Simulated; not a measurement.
# K₂Te: Seebeck coefficient, conductivity and power factor with holes

K₂Te (space group Fm3̄m, No. 225), with a = 7.873 Å, at 600 K. The bands were computed in Quantum ESPRESSO with LDA on 14 × 14 × 14 k-points. Transport follows from them with one relaxation time τ for all states and with bands that stay as they are when carriers are added. The cell was relaxed with the same functional.

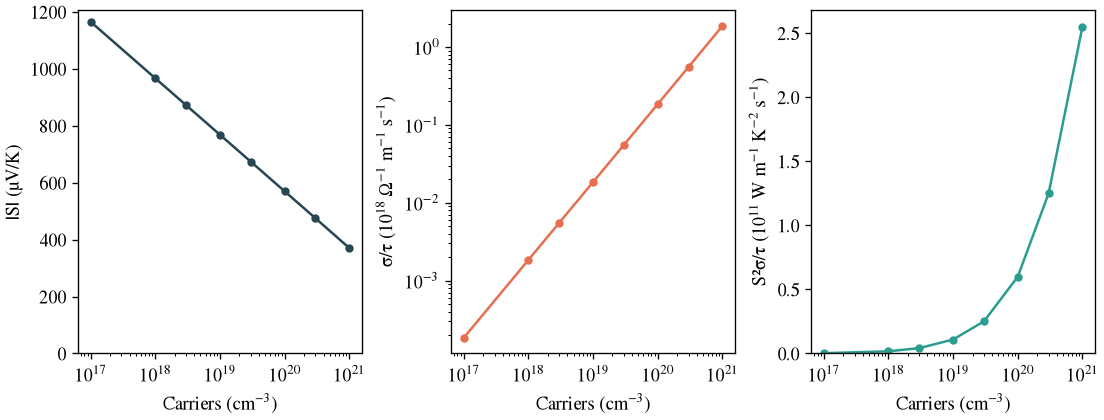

More holes conduct better but lower |S|; S²σ weighs the two. Here S²σ/τ still rises at 10²¹ cm⁻³, the heaviest doping shown, where |S| is 371 µV/K. To turn this into a power factor one needs τ, which these bands don't give: with τ = 10 fs it would be 26 µW cm⁻¹ K⁻². Dopants may not dissolve in such amounts. Spin–orbit coupling is left out; it would split the bands at the edges, which can change the curves for holes most.

Wall times in the study that this comes from, which may hold more runs than are used here (Quantum ESPRESSO's pw.x, LDA, K2Te, 3 atoms, cutoff 40 Ry), all on 4 MPI ranks of Arm Neoverse V2, shared host:

| run | k-mesh | dense mesh | runs | wall time |
| --- | --- | --- | --- | --- |
| SCF | 4×4×4 | – | 1 | 5.9 s |
| cell relaxation | 6×6×6 | – | 1 | 71 s |
| SCF | 6×6×6 | – | 1 | 15 s |
| states at fixed density | 14×14×14 | 14×14×14 | 1 | 47 s |
| bands at fixed density | – | – | 4 | 10 to 76 s each |

Each time is that of one step. Some steps read the files of earlier runs, which need not all be listed here.

[This study's Quantum ESPRESSO runs used version 7.5.]
